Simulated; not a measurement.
# Single-point calculation of Al2GaP

System: Al2GaP (interface cell, 12 atoms in the cell).
Method: DFT, LDA, plane waves, PAW, no spin polarisation.

The structure derives from a Materials Project entry. Figures and captions count atoms from 1; the log counts them from 0 in places.

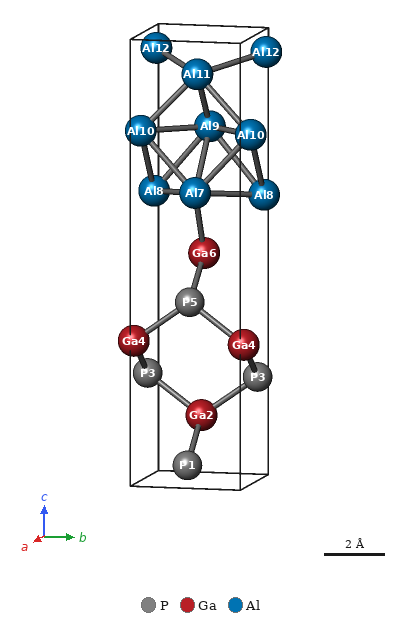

*The structure (ball-and-stick view of the cell of the calculation, seen slightly off an axis; atoms are numbered from 1 in the order of the input).*

The input
```yaml
crystal:
  lattice:
    - [3.8122320261, 0.0, 0.0]
    - [0.0, 3.8122320261, 0.0]
    - [0.0, 0.0, 15.171663558]
  atoms:
    - { symbol: P, position: [-0.0721882366, 0.5, 0.0486402912] }
    - { symbol: Ga, position: [-0.5729218041, -0.5, 0.1435430685] }
    - { symbol: P, position: [-0.6139825814, 0.0, 0.2319431981] }
    - { symbol: Ga, position: [-1.1180151015, -1.0, 0.3213212869] }
    - { symbol: P, position: [-1.1551168183, -0.5, 0.4108413405] }
    - { symbol: Ga, position: [-1.6680154697, -1.5, 0.5028937909] }
    - { symbol: Al, position: [-1.3448811769, -1.5, 0.6486431307] }
    - { symbol: Al, position: [-0.8451798585, -1.0, 0.6316207839] }
    - { symbol: Al, position: [-1.8731877319, -1.5, 0.779283559] }
    - { symbol: Al, position: [-1.3688618139, -1.0, 0.7825155198] }
    - { symbol: Al, position: [-2.4267135016, -1.5, 0.9112756301] }
    - { symbol: Al, position: [-1.9243044851, -1.0, 0.9484344412] }
basis:
  ecutwfc: "800 eV"
  xc_grid: 2
kpoints:
  mp_grid: { grid: [9, 9, 2] }
hamiltonian:
  xc: lda
scf:
  occupations: { method: gaussian, width: 0.1 }
  mixing: { preconditioner: resta }
output:
  forces: true
  eigenvalues: true
  stress: true
```

Machine: 4 threads of Arm Neoverse V1, 24 GiB of memory available, shared host.

Launched with:
```bash
dft run input.yaml --threads 4 --pin off --max-ram 8192MiB --backend cpu --events-out ev --progress --plain --runs-dir out
```

The program's output
```
Engine: dft, aarch64-unknown-linux-gnu
Pseudopotentials: kind: paw
Pseudopotential: P, paw, valence charge 5, recommended cutoff 420 eV (normal), P.paw
Pseudopotential: Ga, paw, valence charge 13, recommended cutoff 420 eV (normal), Ga.paw
Pseudopotential: Al, paw, valence charge 3, recommended cutoff 420 eV (normal), Al.paw
Functional definition: SPW92
  exchange = slater_x
  correlation = pw_c
Crystal: 12 atoms, lattice volume = 220.492 Å³
Basis set: ecut = 800 eV, 11341 PW (Γ), exchange–correlation on 72×72×288 points (8 copies of the dense FFT grid, shifted against one another)
Bands: 48, of which v1, the nominal top of the filled ones, is band 36 counted from 1 (35 counted from 0)
Symmetry: 2 space group operations
Space group: Pm (ITA 6), of the structure as read, at distance tolerance 6.0e-5 Å
k-points: 50 of 162 (time reversal used)
Non-local potential: P, projectors of the file, l = 0: 2, l = 1: 2, l = 2: 2
Non-local potential: Ga, projectors of the file, l = 0: 2, l = 1: 2, l = 2: 3, l = 3: 1
Non-local potential: Al, projectors of the file, l = 0: 2, l = 1: 2, l = 2: 1
PAW form: soft (Blöchl's): semilocal exchange-correlation on the pseudo side does not see the compensation charge
PAW frozen core: P, regenerated for the run's functional, and the local potential with it (the file was generated under x = pbe(κ = 0.804, μ = 0.2195149727645171), c = pbe(β = 0.06672455060314922))
PAW frozen core: Ga, regenerated for the run's functional, and the local potential with it (the file was generated under x = pbe(κ = 0.804, μ = 0.2195149727645171), c = pbe(β = 0.06672455060314922))
PAW frozen core: Al, regenerated for the run's functional, and the local potential with it (the file was generated under x = pbe(κ = 0.804, μ = 0.2195149727645171), c = pbe(β = 0.06672455060314922))
PAW one-centre angular grid: P, 110 points (default); XC on 64 Gauss nodes
PAW one-centre angular grid: Ga, 590 points (default); XC on 64 Gauss nodes
PAW one-centre angular grid: Al, 110 points (default); XC on 64 Gauss nodes
Initial density: superposition of atomic densities (neutral atoms: chi_scale 0, normalization atom), corrected by the library's trained network
Initial wavefunctions: pseudopotential atomic-orbital guess
Functional: x = slater, c = lda
SCF iter   1: F=—  HF=-16376.661330 eV  |F-HF|=—  |Δ(HF+E_count)|=         —  Δρ=5.58e-3  dr2=8.19e-2  ethr=1.77e-3  ⟨swp⟩=10.0  Hψ=13259  notcnv=0  defer=18
preconditioner: resta → none: no Penn estimate of ε∞ (the spectrum reads as a metal's), so the residual is mixed unfiltered; type scf.mixing.eps_inf to filter at a value of your own  [metal: Δε(μ)=0.028 eV  Ē_g=11.858 eV  σ=0.100 eV  W_gap=0.16  ℏωp=21.2 eV]
SCF iter   2: F=—  HF=-16376.709046 eV  |F-HF|=—  |Δ(HF+E_count)|=   4.77e-2  Δρ=4.38e-3  dr2=1.20e0  ethr=1.14e-4  ⟨swp⟩=2.9  Hψ=4047  notcnv=0  defer=242
SCF iter   3: F=—  HF=-16376.759366 eV  |F-HF|=—  |Δ(HF+E_count)|=   5.03e-2  Δρ=5.48e-3  dr2=2.20e0  ethr=1.14e-4  ⟨swp⟩=3.7  Hψ=3698  notcnv=0  defer=241
SCF iter   4: F=—  HF=-16376.671331 eV  |F-HF|=—  |Δ(HF+E_count)|=   8.80e-2  Δρ=2.91e-3  dr2=4.84e-1  ethr=1.14e-4  ⟨swp⟩=1.5  Hψ=2858  notcnv=0  defer=148
SCF iter   5: F=—  HF=-16376.641610 eV  |F-HF|=—  |Δ(HF+E_count)|=   2.97e-2  Δρ=1.12e-3  dr2=1.00e-2  ethr=1.14e-4  ⟨swp⟩=2.2  Hψ=2826  notcnv=0  defer=141
SCF iter   6: F=—  HF=-16376.640934 eV  |F-HF|=—  |Δ(HF+E_count)|=   6.75e-4  Δρ=5.55e-4  dr2=5.67e-4  ethr=1.39e-5  ⟨swp⟩=1.3  Hψ=2482  notcnv=0  defer=103
SCF iter   7: F=—  HF=-16376.640824 eV  |F-HF|=—  |Δ(HF+E_count)|=   1.11e-4  Δρ=1.25e-4  dr2=4.98e-5  ethr=7.88e-7  ⟨swp⟩=2.0  Hψ=3205  notcnv=0  defer=103
SCF iter   8: F=—  HF=-16376.640865 eV  |F-HF|=—  |Δ(HF+E_count)|=   4.18e-5  Δρ=5.48e-5  dr2=6.81e-6  ethr=6.92e-8  ⟨swp⟩=1.8  Hψ=2844  notcnv=0  defer=131
SCF iter   9: F=—  HF=-16376.640865 eV  |F-HF|=—  |Δ(HF+E_count)|=   7.55e-7  Δρ=1.87e-5  dr2=1.08e-6  ethr=9.46e-9  ⟨swp⟩=2.0  Hψ=3930  notcnv=0  defer=131
SCF iter  10: F=—  HF=-16376.640864 eV  |F-HF|=—  |Δ(HF+E_count)|=   3.04e-7  Δρ=7.82e-6  dr2=2.35e-7  ethr=1.50e-9  ⟨swp⟩=2.0  Hψ=3555  notcnv=0  defer=131
SCF iter  11: F=—  HF=-16376.640864 eV  |F-HF|=—  |Δ(HF+E_count)|=   2.13e-8  Δρ=4.81e-6  dr2=2.29e-7  ethr=1.39e-10  ⟨swp⟩=15.0  Hψ=14743  notcnv=0
SCF iter  12: F=-16376.640864 eV  HF=-16376.640864 eV  |F-HF|=3.36e-9  |Δ(HF+E_count)|=   3.50e-8  Δρ=2.20e-6  dr2=1.04e-8  ethr=1.39e-10  ⟨swp⟩=3.9  Hψ=9277  notcnv=0
SCF 1 converged in 12 iterations: F = -16376.640864 eV  dr2 = 1.04e-8
  greatest PAW one-centre occupation: 0.995 electrons in one spin orbital (limit 2), on the Ga atom at site 5 (counted from 0), in its partial waves of l = 2
```

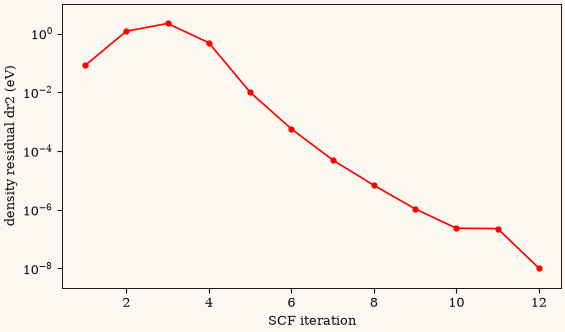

*Convergence of the self-consistent field: density residual dr2 against the SCF iteration.*

The residual comes down, with one marked jump up, by a factor of about 15, at step 2.

```
SCF converged after 12 iterations
Free energy (F): -16376.640864 eV
Harris-Foulkes:  -16376.640864 eV  (|F-HF|=3.36e-9)
Internal energy: -16376.621219 eV  (E = F + TS)
E sigma→0 (E₀):  -16376.631042 eV
Entropy (-TS):   -0.019645 eV (-1.637 meV/atom)
Fermi energy:    7.524865 eV
--- Per-component energies (eV) ---
  E_band       = -130.626227
  E_kinetic    = 699.957978
  E_local      = -10135.504194  (includes V_loc(G=0)·N_el)
  E_nonlocal   = 1451.212314
  E_hartree    = 4837.902839
  E_xc         = -627.658489
  E_vxc        = -536.135000  (∫ρ·V_xc dr)
  E_paw        = -10015.823875  (= ΣΔE_a)
  E_vpaw       = -1285.960479  (= ΣTr[D̂ρ^β])
  E_aug_tail   = -0.000006  (compensation charges beyond the density's cutoff)
  E_ewald      = -2592.579579
  E_core_change = 5.871793  (= ΣΔE_core)
  E_smearing   = -0.019645  (= −TS)
  E_closure    = -0.000000  (closes the sum)
  Σ components = -16376.640864   (vs F -16376.640864, Δ=0.00e0)
--- Forces (eV/Å), atoms counted from 1 ---
  atom   1  P     -0.00084221     0.00000000     0.00557108
  atom   2  Ga     0.00409723     0.00000000     0.00219634
  atom   3  P      0.00011810     0.00000000     0.00208314
  atom   4  Ga    -0.00030818     0.00000000    -0.00055298
  atom   5  P     -0.00164079     0.00000000     0.00072838
  atom   6  Ga     0.00129587     0.00000000     0.00139441
  atom   7  Al     0.00110998     0.00000000     0.00100801
  atom   8  Al    -0.00445381     0.00000000    -0.00168741
  atom   9  Al     0.00276077     0.00000000    -0.00355047
  atom  10  Al    -0.00014316     0.00000000    -0.00052874
  atom  11  Al    -0.00002000     0.00000000    -0.00497791
  atom  12  Al    -0.00197139     0.00000000    -0.00164020
  max |Σ_I F_I| component: 4.37e-5 eV/Å
--- Stress (GPa, compression-positive) ---
        0.212643       0.000000       2.155518
        0.000000      -0.175484       0.000000
        2.155518       0.000000       0.026055
  P = ⅓ Tr σ = 0.0211 GPa (0.211 kbar)
--- Band table (eV; the first three rows and the last of 50) ---
  k-point 0: bands = ["-7.8705", "-7.8044", "-7.7656", "-7.7611", "-7.7182", "-7.7153", "-7.7113", "-7.6737", "-7.6699", "-7.6413", "-7.6349", "-7.5729", "-7.5374", "-7.5254", "-7.5151", "-5.4791", "-4.7520", "-3.7925", "-2.9230", "-1.4774", "0.6586", "0.9312", "4.0178", "4.1612", "4.4165", "4.4463", "5.0369", "5.1033", "5.7486", "5.8963", "6.0444", "6.4000", "6.8021", "7.3664", "7.5948", "7.8244", "7.8853", "8.2077", "8.4040", "8.8165", "9.0455", "9.2919", "9.4505", "9.8090", "10.0684", "10.3889", "10.7819", "11.1213"]
  k-point 1: bands = ["-7.8705", "-7.8044", "-7.7656", "-7.7611", "-7.7182", "-7.7153", "-7.7113", "-7.6737", "-7.6699", "-7.6413", "-7.6349", "-7.5729", "-7.5374", "-7.5254", "-7.5151", "-5.4761", "-4.7724", "-3.6829", "-3.1066", "-1.1337", "-0.1974", "2.3244", "2.4302", "4.4072", "4.4528", "5.0186", "5.0563", "5.6113", "5.7824", "5.9812", "5.9838", "6.1414", "6.2171", "7.3557", "7.4948", "7.8113", "8.0524", "8.1972", "8.6172", "8.8295", "9.0367", "9.2357", "9.6434", "9.7024", "10.0460", "10.2050", "10.8483", "11.2071"]
  k-point 2: bands = ["-7.8675", "-7.8026", "-7.7686", "-7.7637", "-7.7211", "-7.7193", "-7.7083", "-7.6745", "-7.6678", "-7.6387", "-7.6348", "-7.5723", "-7.5395", "-7.5246", "-7.5163", "-5.3778", "-4.6674", "-3.7112", "-2.8227", "-1.3710", "0.7095", "0.9582", "3.7116", "3.7644", "3.9311", "4.4923", "4.7148", "4.8550", "5.1129", "5.6495", "6.0123", "6.0867", "6.6108", "7.0037", "7.7030", "7.9909", "8.2349", "8.6622", "8.8980", "9.1309", "9.2990", "9.4868", "9.8403", "9.9806", "10.3505", "10.6740", "10.9079", "11.1437"]
  k-point 49: bands = ["-7.8887", "-7.8320", "-7.8102", "-7.7213", "-7.7174", "-7.7092", "-7.6893", "-7.6842", "-7.6632", "-7.6436", "-7.6120", "-7.5542", "-7.5499", "-7.5382", "-7.4933", "-3.0540", "-2.7392", "-2.6030", "0.0562", "0.2537", "0.4287", "0.9343", "1.6464", "1.8609", "2.0019", "2.4761", "2.7922", "3.0417", "3.4221", "3.5224", "3.5925", "3.9267", "4.1357", "4.6064", "5.1998", "5.4706", "5.9786", "7.0633", "7.5670", "7.8433", "8.1068", "9.1229", "9.5021", "9.8171", "10.0472", "10.6040", "11.0676", "12.1691"]
```

Results in brief

| quantity | value |
| --- | --- |
| outcome | converged |
| electrons treated | 72 |
| free energy | −16376.6409 eV |
| Fermi energy | 7.525 eV |
| gap on the k-point mesh | none (metallic) |
| largest force (length of the vector) | 0.006 eV/Å |
| wall time | 52 s (CPU time 3.4 min) |
| peak memory | 1.5 GiB |

Remarks

Settings chosen away from the usual ones: scf.mixing.preconditioner set to resta; basis.xc_grid set to 2; basis.ecutwfc set to 800 eV (from 420).
